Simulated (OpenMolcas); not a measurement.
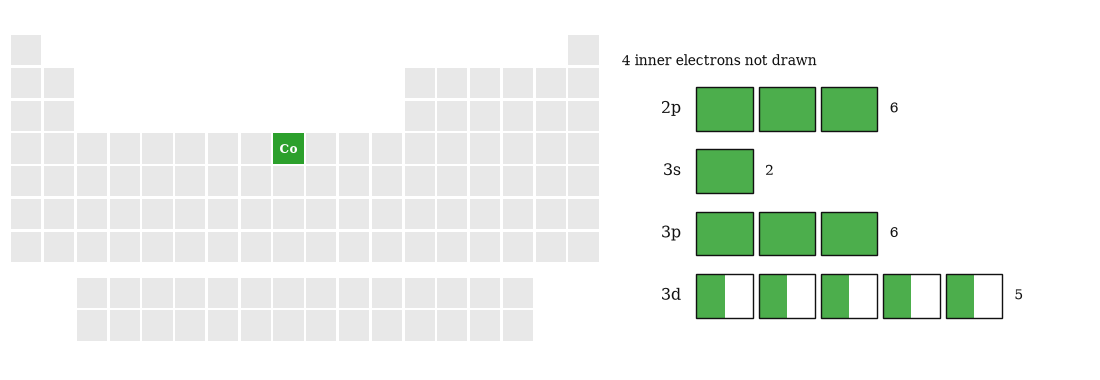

Left, the place of cobalt in the periodic table; right, the outer shells of the leading configuration of the lowest level: a box for each of the 2l + 1 orbitals, shaded by the share of the shell that is filled, with the electron count at the right.

## Multiconfigurational calculation: Co⁴⁺ (part 1 of 2)

- system: Co⁴⁺, among 6 point charges of −1 e at 1.67 Å, octahedron (Oh), whose field is part of the energies.
- method: state-averaged CASSCF, active space 5 electrons in the shell 3d, basis ANO-RCC-VDZP, DKH2 scalar Hamiltonian, spin-orbit coupling by RASSI with atomic mean-field integrals (OpenMolcas)

Input:
```
&GATEWAY
Coord
1

Co 0.0 0.0 0.0
Basis=ANO-RCC-VDZP
Group=XYZ
NoMove
AngMom=0.0 0.0 0.0
AMFI
XField
3 Angstrom 0
1.670000 0.000000 0.000000 -1.000000
0.000000 1.670000 0.000000 -1.000000
0.000000 0.000000 1.670000 -1.000000
&SEWARD
&RASSCF
FileOrb=start.orb
Symmetry=1
Spin=6
nActEl=5 0 0
Inactive=3 6
Ras2=5 0
CIRoot=1 1 1
SDav=1
CIMx=300
Iter=120 100
PrWF=0.3
OrbListing=Nothing
MaxOrb=0
>>> COPY $Project.JobIph JOB001
&RASSCF
FileOrb=start.orb
Symmetry=1
Spin=4
nActEl=5 0 0
Inactive=3 6
Ras2=5 0
CIRoot=24 24 1
SDav=24
CIMx=300
Iter=120 100
PrWF=0.3
OrbListing=Nothing
MaxOrb=0
>>> COPY $Project.JobIph JOB002
&RASSCF
FileOrb=start.orb
Symmetry=1
Spin=2
nActEl=5 0 0
Inactive=3 6
Ras2=5 0
CIRoot=75 75 1
SDav=75
CIMx=300
Iter=120 100
PrWF=0.3
OrbListing=Nothing
MaxOrb=0
>>> COPY $Project.JobIph JOB003
&RASSI
NrOfJobIphs=3 1 24 75
1
1 2 3 4 5 6 7 8 9 10 11 12 13 14 15 16 17 18 19 20 21 22 23 24
1 2 3 4 5 6 7 8 9 10 11 12 13 14 15 16 17 18 19 20 21 22 23 24 25 26 27
28 29 30 31 32 33 34 35 36 37 38 39 40 41 42 43 44 45 46 47 48 49 50 51
52 53 54 55 56 57 58 59 60 61 62 63 64 65 66 67 68 69 70 71 72 73 74 75
IphNames
JOB001
JOB002
JOB003
EJob
SpinOrbit
DIPRint=1.0
SOCoupling=1000.0
Subsets=2
Property=9
'ANGMOM' 1 'ANGMOM' 2 'ANGMOM' 3 'MLTPL  1' 1 'MLTPL  1' 2 'MLTPL  1' 3
'AMFI' 1 'AMFI' 2 'AMFI' 3
SOProperty=3
'ANGMOM' 1 'ANGMOM' 2 'ANGMOM' 3
```

The file start.orb holds starting orbitals from an earlier step. A driver script formed the levels outside the program, from RASSI's spin-orbit matrix and the active-space energies, averaged over the components of each term or state.

Launched with:
```bash
OMP_NUM_THREADS=1 MOLCAS_MEM=1689 MOLCAS_PROJECT=a pymolcas a.inp > a.log  # once for each step of the input, in one work folder
```

Output (extracts):
```
--- SEWARD ---
Basis set label: CO.ANO-RCC...5S4P2D1F.

      Electronic valence basis set:
      ------------------
      Associated Effective Charge  27.000000 au
      Associated Actual Charge     27.000000 au
      Nuclear Model: Point charge

      Shell  nPrim  nBasis  Cartesian Spherical Contaminant
         s      21       5        X
         p      15       4        X
         d      10       2                 X
         f       6       1                 X
                  Relativistic Douglas-Kroll-Hess integrals:
                    - DKH order of Hamiltonian: 2
                    - DKH order of Properties : 0
                  Atomic mean-field integrals
--- RASSCF ---
Wave function specifications:
      -----------------------------

      Number of closed shell electrons          18
      Number of electrons in active shells       5
      Max number of holes in RAS1 space          0
      Max nr of electrons in RAS3 space          0
      Number of inactive orbitals                9
      Number of active orbitals                  5
      Number of secondary orbitals              20
      Spin quantum number                      2.5
      State symmetry                             1
Orbital specifications:
      -----------------------

      Symmetry species                           1   2
                                                ag  au
      Frozen orbitals                            0   0
      Inactive orbitals                          3   6
      Active orbitals                            5   0
      RAS1 orbitals                              0   0
      RAS2 orbitals                              5   0
      RAS3 orbitals                              0   0
      Secondary orbitals                         7  13
      Deleted orbitals                           0   0
      Number of basis functions                 15  19
      Number of CSFs                             1
      Number of root(s) required                 1
      Iter CI   SX   CI       RASSCF       Energy    max ROT     max BLB   max BLB  Level Ln srch  Step   QN
          iter iter root      energy       change     param      element    value   shift minimum  type update
 Nr of preliminary CI iterations:   1
      Total energies have been shifted. Add                -1000.00 au
        1   1    5    1  -394.88436211    0.00E+00  -2.25E-01*   5  11 2 -7.19E-01*  0.00   0.00    SX    NO
        2   1    5    1  -395.61128965   -7.27E-01*  2.80E-02    4  10 2  3.23E-01*  0.00   0.00    SX    NO
        3   1    4    1  -395.63663611   -2.53E-02* -2.58E-02    6  12 2 -5.66E-02*  0.00   0.00    SX    NO
        4   1    4    1  -395.64005849   -3.42E-03* -1.22E-02    4  10 2  4.15E-02*  0.00   0.00    SX    NO
        5   1    4    1  -395.64091479   -8.56E-04* -4.29E-03    6  12 2 -2.05E-02*  0.00   0.65    QN   YES
        6   1    4    1  -395.64125968   -3.45E-04* -1.38E-04    4  11 1  3.49E-04*  0.00   1.03    QN   YES
        7   1    3    1  -395.64125992   -2.44E-07* -2.21E-06    6  12 2  2.12E-05   0.00   1.00    QN   YES
        8   1    2    1  -395.64125992   -2.23E-10  -1.97E-07    6  12 2  2.26E-06   0.00   1.11    QN   YES
      Convergence after  8 iterations
        9   1    2    1  -395.64125992   -3.18E-12  -1.97E-07    3   9 1 -2.86E-08   0.00   1.11    QN   YES
      Natural orbitals and occupation numbers for root  1
      sym 1:   1.000000   1.000000   1.000000   1.000000   1.000000
::    RASSCF root number  1 Total energy:  -1395.64125992
--- RASSCF ---
Wave function specifications:
      -----------------------------

      Number of closed shell electrons          18
      Number of electrons in active shells       5
      Max number of holes in RAS1 space          0
      Max nr of electrons in RAS3 space          0
      Number of inactive orbitals                9
      Number of active orbitals                  5
      Number of secondary orbitals              20
      Spin quantum number                      1.5
      State symmetry                             1
Orbital specifications:
      -----------------------

      Symmetry species                           1   2
                                                ag  au
      Frozen orbitals                            0   0
      Inactive orbitals                          3   6
      Active orbitals                            5   0
      RAS1 orbitals                              0   0
      RAS2 orbitals                              5   0
      RAS3 orbitals                              0   0
      Secondary orbitals                         7  13
      Deleted orbitals                           0   0
      Number of basis functions                 15  19
      Number of CSFs                            24
      Number of root(s) required                24
      Iter CI   SX   CI       RASSCF       Energy    max ROT     max BLB   max BLB  Level Ln srch  Step   QN
          iter iter root      energy       change     param      element    value   shift minimum  type update
 Nr of preliminary CI iterations:   1
      Total energies have been shifted. Add                -1000.00 au
        1   1    3    0  -395.39614887    0.00E+00  -1.42E-02    4  11 1 -2.53E-02*  0.00   0.00    SX    NO
        2   1    4    0  -395.39727498   -1.13E-03*  5.07E-03    4  11 2 -2.08E-02*  0.00   0.00    SX    NO
        3   1    4    0  -395.39745047   -1.75E-04* -2.94E-03    4  11 2  8.84E-03*  0.00   0.00    SX    NO
        4   1    4    0  -395.39749729   -4.68E-05*  1.53E-03    4  11 2 -4.90E-03*  0.00   0.00    SX    NO
        5   1    4    0  -395.39751044   -1.31E-05* -5.29E-04    4  11 2  2.57E-03*  0.00   0.65    QN   YES
        6   1    3    0  -395.39751553   -5.09E-06*  9.32E-07    4  11 2  3.77E-06   0.00   1.00    QN   YES
        7   1    2    0  -395.39751553   -1.46E-11   1.04E-08    4   8 2  7.93E-08   0.00   1.00    QN   YES
      Convergence after  7 iterations
        8   1    2    0  -395.39751553    2.50E-12   1.04E-08    4   8 2  8.57E-09   0.00   1.00    QN   YES
      Natural orbitals and occupation numbers for root  1
      sym 1:   1.106668   1.008005   0.546015   1.448335   0.890977
      Natural orbitals and occupation numbers for root  2
      sym 1:   0.573245   1.410299   0.863559   1.016486   1.136410
      Natural orbitals and occupation numbers for root  3
      sym 1:   0.756955   1.245245   0.679450   1.000694   1.317656
::    RASSCF root number  1 Total energy:  -1395.45215284
::    RASSCF root number  2 Total energy:  -1395.45215284
::    RASSCF root number  3 Total energy:  -1395.45215284
::    RASSCF root number  4 Total energy:  -1395.44952148
::    RASSCF root number  5 Total energy:  -1395.44952148
::    RASSCF root number  6 Total energy:  -1395.44952148
::    RASSCF root number  7 Total energy:  -1395.44876518
::    RASSCF root number  8 Total energy:  -1395.44876518
::    RASSCF root number  9 Total energy:  -1395.44849194
::    RASSCF root number 10 Total energy:  -1395.41556287
::    RASSCF root number 11 Total energy:  -1395.41556287
::    RASSCF root number 12 Total energy:  -1395.41556287
::    RASSCF root number 13 Total energy:  -1395.40339299
::    RASSCF root number 14 Total energy:  -1395.40339299
::    RASSCF root number 15 Total energy:  -1395.40339299
::    RASSCF root number 16 Total energy:  -1395.40180804
::    RASSCF root number 17 Total energy:  -1395.40180804
::    RASSCF root number 18 Total energy:  -1395.31997779
::    RASSCF root number 19 Total energy:  -1395.31997779
::    RASSCF root number 20 Total energy:  -1395.31997779
::    RASSCF root number 21 Total energy:  -1395.31732404
::    RASSCF root number 22 Total energy:  -1395.31732404
::    RASSCF root number 23 Total energy:  -1395.31732404
::    RASSCF root number 24 Total energy:  -1395.31693834
--- RASSCF ---
Wave function specifications:
      -----------------------------

      Number of closed shell electrons          18
      Number of electrons in active shells       5
      Max number of holes in RAS1 space          0
      Max nr of electrons in RAS3 space          0
      Number of inactive orbitals                9
      Number of active orbitals                  5
      Number of secondary orbitals              20
      Spin quantum number                      0.5
      State symmetry                             1
Orbital specifications:
      -----------------------

      Symmetry species                           1   2
                                                ag  au
      Frozen orbitals                            0   0
      Inactive orbitals                          3   6
      Active orbitals                            5   0
      RAS1 orbitals                              0   0
      RAS2 orbitals                              5   0
      RAS3 orbitals                              0   0
      Secondary orbitals                         7  13
      Deleted orbitals                           0   0
      Number of basis functions                 15  19
      Number of CSFs                            75
      Number of root(s) required                75
      Iter CI   SX   CI       RASSCF       Energy    max ROT     max BLB   max BLB  Level Ln srch  Step   QN
          iter iter root      energy       change     param      element    value   shift minimum  type update
 Nr of preliminary CI iterations:   1
      Total energies have been shifted. Add                -1000.00 au
        1   1    3    0  -395.25209508    0.00E+00  -8.53E-03    7  14 1 -1.53E-02*  0.00   0.00    SX    NO
        2   1    4    0  -395.25250926   -4.14E-04* -3.02E-03    6  10 2 -1.27E-02*  0.00   0.00    SX    NO
        3   1    4    0  -395.25257284   -6.36E-05*  1.76E-03    6  10 2  5.32E-03*  0.00   0.00    SX    NO
        4   1    4    0  -395.25258977   -1.69E-05* -9.09E-04    6  10 2 -2.96E-03*  0.00   0.00    SX    NO
        5   1    4    0  -395.25259449   -4.72E-06*  3.15E-04    6  10 2  1.54E-03*  0.00   0.65    QN   YES
        6   1    2    0  -395.25259631   -1.82E-06* -4.37E-07    7  14 1 -1.09E-06   0.00   1.00    QN   YES
        7   1    2    0  -395.25259631   -3.41E-12  -1.61E-08    6  10 2 -1.02E-07   0.00   1.01    QN   YES
      Convergence after  7 iterations
        8   1    2    0  -395.25259631    1.59E-12  -1.61E-08    6  10 2 -1.06E-08   0.00   1.01    QN   YES
      Natural orbitals and occupation numbers for root  1
      sym 1:   0.653492   1.344271   0.617758   1.027084   1.357395
      Natural orbitals and occupation numbers for root  2
      sym 1:   1.330575   1.048643   0.611367   1.337415   0.672000
      Natural orbitals and occupation numbers for root  3
      sym 1:   0.655765   1.344268   0.616533   1.354897   1.028537
::    RASSCF root number  1 Total energy:  -1395.37099959
::    RASSCF root number  2 Total energy:  -1395.37099959
::    RASSCF root number  3 Total energy:  -1395.37099959
::    RASSCF root number  4 Total energy:  -1395.36974677
::    RASSCF root number  5 Total energy:  -1395.36891581
::    RASSCF root number  6 Total energy:  -1395.36891581
::    RASSCF root number  7 Total energy:  -1395.36891581
::    RASSCF root number  8 Total energy:  -1395.36854630
::    RASSCF root number  9 Total energy:  -1395.36854630
::    RASSCF root number 10 Total energy:  -1395.36854630
::    RASSCF root number 11 Total energy:  -1395.36794659
::    RASSCF root number 12 Total energy:  -1395.36794659
::    RASSCF root number 13 Total energy:  -1395.36680805
::    RASSCF root number 14 Total energy:  -1395.33813781
::    RASSCF root number 15 Total energy:  -1395.33813781
::    RASSCF root number 16 Total energy:  -1395.33813781
::    RASSCF root number 17 Total energy:  -1395.33204419
::    RASSCF root number 18 Total energy:  -1395.33204419
::    RASSCF root number 19 Total energy:  -1395.32464839
::    RASSCF root number 20 Total energy:  -1395.32464839
::    RASSCF root number 21 Total energy:  -1395.32464839
::    RASSCF root number 22 Total energy:  -1395.32264141
::    RASSCF root number 23 Total energy:  -1395.31932202
::    RASSCF root number 24 Total energy:  -1395.31932202
::    RASSCF root number 25 Total energy:  -1395.31932202
::    RASSCF root number 26 Total energy:  -1395.30582419
::    RASSCF root number 27 Total energy:  -1395.30582419
::    RASSCF root number 28 Total energy:  -1395.30582419
::    RASSCF root number 29 Total energy:  -1395.30436960
::    RASSCF root number 30 Total energy:  -1395.30436960
```

(Continued in part 2.) Outcome of the run: converged.

Time and hardware: the OpenMolcas run behind this needed 23 s on one thread (processor not recorded).
